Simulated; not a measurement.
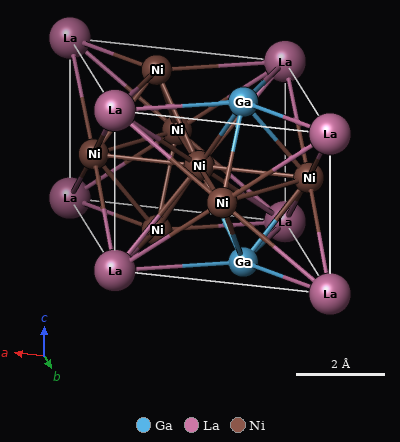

*The structure as given in the input (ball-and-stick view of the cell of the calculation, seen at an oblique angle). An atom can appear more than once, as a periodic image.*

# Run report: LaGaNi$_{4}$, single-point calculation (part 1 of 2)

The run: single-point calculation of LaGaNi$_{4}$ (P-6m2, 6 atoms in the cell). Method and program: DFT PBEsol, scalar-relativistic, plane waves, PAW, spin-polarised.

The structure derives from a Materials Project entry.

### The input
```yaml
crystal:
  lattice:
    - [5.16564782, 0.0, 0.0]
    - [-2.58282391, 4.47358224, 0.0]
    - [0.0, 0.0, 3.85199854]
  atoms:
    - { symbol: Ga, position: [0.3333333333, 0.6666666667, 0.0] }
    - { symbol: La, position: [0.0, 0.0, 0.0] }
    - { symbol: Ni, position: [0.6666666667, 0.3333333333, 0.0], spin: 0.8 }
    - { symbol: Ni, position: [0.9935383, 0.49676915, 0.5], spin: 0.8 }
    - { symbol: Ni, position: [0.50323085, 0.49676915, 0.5], spin: 0.8 }
    - { symbol: Ni, position: [0.50323085, 0.0064617, 0.5], spin: 0.8 }
basis:
  ecutwfc: 420
kpoints:
  mp_grid: { grid: [6, 6, 6] }
hamiltonian:
  xc: pbesol
scf:
  occupations: { method: gaussian, width: 0.1 }
  lower_state_search: "off"
output:
  forces: true
  stress: true
  eigenvalues: true
  populations: true
magnetization:
  spin_polarized: true
```

Machine: 8 threads of Arm Neoverse V2, 24 GiB of memory available, shared host.

Launched with:
```bash
dft run input.yaml --threads 8 --pin off --max-ram 14336MiB --backend cpu --events-out ev --progress --plain --runs-dir out
```

### Log
```
La: projections on atomic orbitals take those of the free atom [Kr 4d10] 4f0 5s2 5p6 5d1 6s2, of charge +0.00 (hamiltonian.pseudopotentials.projection_atoms); the dataset's partial waves leave at most 1.9e-5 of an orbital's norm unspanned inside its sphere
Engine: dft, aarch64-unknown-linux-gnu
Pseudopotentials: kind: paw
Pseudopotential: Ga, paw, valence charge 13, recommended cutoff 420 eV (normal), Ga.paw
Pseudopotential: La, paw, valence charge 11, recommended cutoff 420 eV (normal), La.paw
Pseudopotential: Ni, paw, valence charge 18, recommended cutoff 420 eV (normal), Ni.paw
Functional definition: PBEsol
  exchange = pbesol_x
  correlation = pbesol_c
Crystal: 6 atoms, lattice volume = 89.016 Å³
Basis set: ecut = 420 eV, 1771 PW (Γ), exchange–correlation on 72×72×54 points (8 copies of the dense FFT grid, shifted against one another)
Bands: 60, of which v1, the nominal top of the filled ones, is band 48 counted from 1 (47 counted from 0)
Symmetry: 12 space group operations
Space group: P-6m2 (ITA 187), of the structure as read, at distance tolerance 4.5e-5 Å
Magnetic group: BNS 187.209 (UNI 1439), of the structure as read, at distance tolerance 4.5e-5 Å
k-points: 28 of 216 (time reversal used)
Non-local potential: Ga, projectors of the file, l = 0: 2, l = 1: 2, l = 2: 3, l = 3: 1
Non-local potential: La, projectors of the file, l = 0: 3, l = 1: 2, l = 2: 2, l = 3: 3
Non-local potential: Ni, projectors of the file, l = 0: 3, l = 1: 2, l = 2: 3, l = 3: 1
PAW form: soft (Blöchl's): semilocal exchange-correlation on the pseudo side does not see the compensation charge
PAW frozen core: Ga, regenerated for the run's functional, and the local potential with it (the file was generated under x = pbe(κ = 0.804, μ = 0.2195149727645171), c = pbe(β = 0.06672455060314922))
PAW frozen core: La, regenerated for the run's functional, and the local potential with it (the file was generated under x = pbe(κ = 0.804, μ = 0.2195149727645171), c = pbe(β = 0.06672455060314922))
PAW frozen core: Ni, regenerated for the run's functional, and the local potential with it (the file was generated under x = pbe(κ = 0.804, μ = 0.2195149727645171), c = pbe(β = 0.06672455060314922))
PAW one-centre angular grid: Ga, 590 points (default); XC on 64 Gauss nodes
PAW one-centre angular grid: La, 590 points (default); XC on 64 Gauss nodes
PAW one-centre angular grid: Ni, 590 points (default); XC on 64 Gauss nodes
Initial density: superposition of atomic densities (chi_scale 0.1, normalization cell, long waves kept (reshape's long-wave potential 0.00 eV rms))
Starting moments: Σ|m| = 3.2 μB on 4 of 6 sites
Initial wavefunctions: pseudopotential atomic-orbital guess
Functional: x = pbesol(κ = 0.804, μ = 0.12345679012345678), c = pbesol(β = 0.046)
iter 1 solved again at ethr=2.56e-3 eV; its pass at ethr=3.10e-3 eV (dr2=2.46e0 eV) is discarded
SCF iter   1: F=—  HF=-33127.072618 eV  |F-HF|=—  |Δ(HF+E_count)|=         —  Δρ=6.42e-2 (↑6.42e-2 ↓3.03e-2)  dr2=2.48e0  dr2_m=1.33e0  M=1.022 μB ∫|m|=1.562 μB  β_m=0.30  ethr=2.56e-3  ⟨swp⟩=1.0  Hψ=14105  notcnv=0
preconditioner: auto → Kerker (q_TF=auto, 2.763 Å⁻¹)  [metal: Δε(μ)=0.024 eV  Ē_g=7.262 eV  σ=0.100 eV  W_gap=0.13  n_scr=26 (ndim 8)  ℏωp=31.0 eV  f_vac=0.000  D(μ)=5.45/eV (n_scr^D=58)]
spin=Collinear: Kerker preconditioning applied to the charge; magnetization (m = ρ↑ − ρ↓) channel mixes plain (no charge-response kernel on spin).
SCF iter   2: F=—  HF=-33126.891711 eV  |F-HF|=—  |Δ(HF+E_count)|=   1.81e-1  Δρ=6.05e-2 (↑2.52e-2 ↓6.05e-2)  dr2=2.26e0  dr2_m=1.28e0  M=0.682 μB ∫|m|=1.105 μB  β_m=0.30  ethr=2.56e-3  ⟨swp⟩=2.2  Hψ=5761  notcnv=0  defer=2
SCF iter   3: F=—  HF=-33126.863378 eV  |F-HF|=—  |Δ(HF+E_count)|=   2.83e-2  Δρ=3.53e-2 (↑2.96e-2 ↓3.53e-2)  dr2=8.12e-1  dr2_m=7.56e-1  M=0.594 μB ∫|m|=1.017 μB  β_m=0.30  ethr=2.36e-3  ⟨swp⟩=2.0  Hψ=4215  notcnv=0  defer=277
SCF iter   4: F=—  HF=-33126.864951 eV  |F-HF|=—  |Δ(HF+E_count)|=   1.57e-3  Δρ=3.11e-2 (↑2.60e-2 ↓3.11e-2)  dr2=7.21e-1  dr2_m=4.96e-1  M=0.499 μB ∫|m|=0.898 μB  β_m=0.30  ethr=8.46e-4  ⟨swp⟩=2.1  Hψ=3963  notcnv=0  defer=285
SCF iter   5: F=—  HF=-33126.786699 eV  |F-HF|=—  |Δ(HF+E_count)|=   7.83e-2  Δρ=2.26e-2 (↑2.06e-2 ↓2.26e-2)  dr2=5.75e-2  dr2_m=3.72e-1  M=0.356 μB ∫|m|=0.760 μB  β_m=0.30  ethr=7.51e-4  ⟨swp⟩=2.3  Hψ=5075  notcnv=0  defer=282
SCF iter   6: F=—  HF=-33126.784904 eV  |F-HF|=—  |Δ(HF+E_count)|=   1.80e-3  Δρ=1.77e-2 (↑1.77e-2 ↓1.73e-2)  dr2=7.90e-3  dr2_m=2.46e-1  M=0.294 μB ∫|m|=0.667 μB  β_m=0.30  ethr=5.99e-5  ⟨swp⟩=2.0  Hψ=5286  notcnv=0  defer=266
SCF iter   7: F=—  HF=-33126.814277 eV  |F-HF|=—  |Δ(HF+E_count)|=   2.94e-2  Δρ=1.64e-2 (↑1.64e-2 ↓1.15e-2)  dr2=1.82e-2  dr2_m=1.59e-1  M=0.254 μB ∫|m|=0.592 μB  β_m=0.30  ethr=8.23e-6  ⟨swp⟩=2.0  Hψ=6158  notcnv=0  defer=266
SCF iter   8: F=—  HF=-33126.824682 eV  |F-HF|=—  |Δ(HF+E_count)|=   1.04e-2  Δρ=1.32e-2 (↑1.32e-2 ↓1.02e-2)  dr2=7.13e-3  dr2_m=1.12e-1  M=0.209 μB ∫|m|=0.513 μB  β_m=0.30  ethr=8.23e-6  ⟨swp⟩=2.0  Hψ=4093  notcnv=0  defer=266
SCF iter   9: F=—  HF=-33126.829119 eV  |F-HF|=—  |Δ(HF+E_count)|=   4.44e-3  Δρ=1.02e-2 (↑9.55e-3 ↓1.02e-2)  dr2=2.78e-4  dr2_m=7.93e-2  M=0.172 μB ∫|m|=0.442 μB  β_m=0.30  ethr=7.43e-6  ⟨swp⟩=1.5  Hψ=3661  notcnv=0  defer=266
SCF iter  10: F=—  HF=-33126.834688 eV  |F-HF|=—  |Δ(HF+E_count)|=   5.57e-3  Δρ=9.45e-3 (↑7.19e-3 ↓9.45e-3)  dr2=3.82e-3  dr2_m=5.65e-2  M=0.142 μB ∫|m|=0.381 μB  β_m=0.30  ethr=2.89e-7  ⟨swp⟩=2.0  Hψ=5761  notcnv=0  defer=266
Mixer restart at iter 10: flushing history
spin-set hold released at iteration 10 (site moments contracting): the magnetisation degrees of freedom join the quasi-Newton model from the next iteration; the mixer history was flushed
SCF iter  11: F=—  HF=-33126.838054 eV  |F-HF|=—  |Δ(HF+E_count)|=   3.37e-3  Δρ=6.98e-3 (↑6.76e-3 ↓6.98e-3)  dr2=2.04e-4  dr2_m=3.85e-2  M=0.123 μB ∫|m|=0.334 μB  β_m=0.58  ethr=2.89e-7  ⟨swp⟩=2.0  Hψ=4974  notcnv=0  defer=266
SCF iter  12: F=—  HF=-33126.858623 eV  |F-HF|=—  |Δ(HF+E_count)|=   2.06e-2  Δρ=1.04e-2 (↑5.15e-3 ↓1.04e-2)  dr2=1.57e-1  dr2_m=6.89e-3  M=0.038 μB ∫|m|=0.143 μB  β_m=0.22  ethr=2.13e-7  ⟨swp⟩=3.1  Hψ=8342  notcnv=0  defer=266  recentre
SCF iter  13: F=—  HF=-33126.843816 eV  |F-HF|=—  |Δ(HF+E_count)|=   1.48e-2  Δρ=4.05e-3 (↑4.05e-3 ↓3.74e-3)  dr2=3.50e-3  dr2_m=1.14e-2  M=0.071 μB ∫|m|=0.204 μB  β_m=0.30  ethr=2.13e-7  ⟨swp⟩=3.0  Hψ=8882  notcnv=0  defer=264
SCF iter  14: F=—  HF=-33126.846011 eV  |F-HF|=—  |Δ(HF+E_count)|=   2.20e-3  Δρ=1.05e-3 (↑1.05e-3 ↓4.40e-4)  dr2=7.08e-4  dr2_m=2.70e-4  M=0.005 μB ∫|m|=0.055 μB  β_m=0.65  ethr=2.13e-7  ⟨swp⟩=2.2  Hψ=6007  notcnv=0  defer=272
SCF iter  15: F=—  HF=-33126.846428 eV  |F-HF|=—  |Δ(HF+E_count)|=   4.18e-4  Δρ=1.05e-3 (↑1.05e-3 ↓6.71e-4)  dr2=1.78e-3  dr2_m=7.59e-5  M=0.002 μB ∫|m|=0.029 μB  β_m=0.82  ethr=2.13e-7  ⟨swp⟩=2.1  Hψ=5059  notcnv=0  defer=272
SCF iter  16: F=—  HF=-33126.846384 eV  |F-HF|=—  |Δ(HF+E_count)|=   4.47e-5  Δρ=1.42e-4 (↑4.47e-5 ↓1.42e-4)  dr2=1.35e-5  dr2_m=5.14e-6  M=0.001 μB ∫|m|=0.003 μB  β_m=0.86  ethr=2.13e-7  ⟨swp⟩=2.3  Hψ=5002  notcnv=0  defer=272
SCF iter  17: F=—  HF=-33126.846411 eV  |F-HF|=—  |Δ(HF+E_count)|=   2.73e-5  Δρ=1.59e-4 (↑9.44e-5 ↓1.59e-4)  dr2=3.72e-5  dr2_m=2.31e-6  M=0.000 μB ∫|m|=0.002 μB  β_m=0.86  ethr=1.40e-8  ⟨swp⟩=2.0  Hψ=5589  notcnv=0  defer=272
SCF iter  18: F=—  HF=-33126.846409 eV  |F-HF|=—  |Δ(HF+E_count)|=   1.62e-6  Δρ=6.42e-5 (↑5.09e-5 ↓6.42e-5)  dr2=6.98e-6  dr2_m=6.05e-7  M=0.000 μB ∫|m|=0.001 μB  β_m=0.79  ethr=1.40e-8  ⟨swp⟩=2.0  Hψ=4050  notcnv=0  defer=272
SCF iter  19: F=—  HF=-33126.846408 eV  |F-HF|=—  |Δ(HF+E_count)|=   1.34e-6  Δρ=2.21e-5 (↑1.71e-5 ↓2.21e-5)  dr2=8.69e-7  dr2_m=6.42e-8  M=-0.000 μB ∫|m|=0.001 μB  β_m=0.90  ethr=7.27e-9  ⟨swp⟩=2.0  Hψ=4279  notcnv=0  defer=272
iter 20 did not close the SCF: its close was put off for a magnetic moment that had not settled (scf_convergence_deferred on its scf_iter line)
SCF iter  20: F=-33126.846408 eV  HF=-33126.846408 eV  |F-HF|=6.17e-8  |Δ(HF+E_count)|=   1.42e-8  Δρ=8.28e-6 (↑5.05e-6 ↓8.28e-6)  dr2=7.63e-8  dr2_m=1.60e-8  M=-0.000 μB ∫|m|=0.000 μB  β_m=0.95  ethr=1.04e-10  ⟨swp⟩=9.3  Hψ=15254  notcnv=0
iter 21 did not close the SCF: its close was put off for a magnetic moment that had not settled (scf_convergence_deferred on its scf_iter line)
SCF iter  21: F=-33126.846408 eV  HF=-33126.846408 eV  |F-HF|=5.46e-8  |Δ(HF+E_count)|=   1.11e-8  Δρ=4.61e-6 (↑4.26e-6 ↓4.61e-6)  dr2=5.53e-8  dr2_m=4.93e-10  M=-0.000 μB ∫|m|=0.000 μB  β_m=0.88  ethr=7.95e-11  ⟨swp⟩=2.9  Hψ=10364  notcnv=0
iter 22 did not close the SCF: its close was put off for a magnetic moment that had not settled (scf_convergence_deferred on its scf_iter line)
SCF iter  22: F=-33126.846408 eV  HF=-33126.846408 eV  |F-HF|=2.00e-9  |Δ(HF+E_count)|=   2.73e-9  Δρ=1.39e-6 (↑1.39e-6 ↓8.85e-7)  dr2=2.14e-9  dr2_m=3.72e-10  M=-0.000 μB ∫|m|=0.000 μB  β_m=0.82  ethr=5.76e-11  ⟨swp⟩=2.2  Hψ=9381  notcnv=0
SCF iter  23: F=-33126.846408 eV  HF=-33126.846408 eV  |F-HF|=1.92e-9  |Δ(HF+E_count)|=  1.96e-10  Δρ=1.00e-6 (↑1.00e-6 ↓7.81e-7)  dr2=2.11e-9  dr2_m=5.09e-11  M=-0.000 μB ∫|m|=0.000 μB  ethr=2.23e-12  ⟨swp⟩=1.8  Hψ=8255  notcnv=0
WARN: the starting moments were not kept: the SCF closed with an absolute magnetisation of 2.0e-5 μB, where they sum to 3.2 μB in size (4 sites). That is at most 0.1 of that sum. Measured as dr2_m measures the in/out step, that magnetisation stands 1.0e-10 eV from none, at or under the dr2_threshold of 1.0e-7 eV: it is no larger than a step whose dr2_m would equal this threshold. The system may hold no moment; this SCF shows only that its start led to no more than that. To try another start: raise the starting moments (crystal.atoms[].spin, magnetization.per_species, magnetization.initial_magnetization, or on a non-collinear deck that types none of these the spinor_matrix: blocks that start its atoms; where the total moment is fixed, keep their sum and leave initial_magnetization as it is; typed ones take the place of any that the run laid by itself, positive ones on a crystal's lanthanoids without a Hubbard term where scf.initial_density.shell_occupations: [] is typed) or, if the notice of its spin-set hold's release reads "site moments contracting" or "site moments show no strong build", lengthen the hold (scf.mixing.spin_hold: { on: { confirm: 4 } }). Each may lead to a state that holds a moment. A second SCF, from the converged charge density, with the starting moments and any scf.initial_density.shell_occupations laid on it anew, would have followed, and was not run: the deck does not ask for one (magnetization.retry_lost_moments is false, the default). To let it run, set magnetization.retry_lost_moments: true and run the deck again, where that key's refused combinations let it; where memory then withholds it, that run's warning says so.
SCF 1 converged in 23 iterations: F = -33126.846408 eV  dr2 = 2.11e-9
  greatest PAW one-centre occupation: 1.001 electrons in one spin orbital (limit 2), on the Ni atom at site 2 (counted from 0), in its partial waves of l = 1
```

Time and hardware: the PBEsol single point behind this (6 atoms in its input) needed 11 s (wall time) on 8 threads of Arm Neoverse V2. The machine was shared, so the time is rough. The program was a development build.
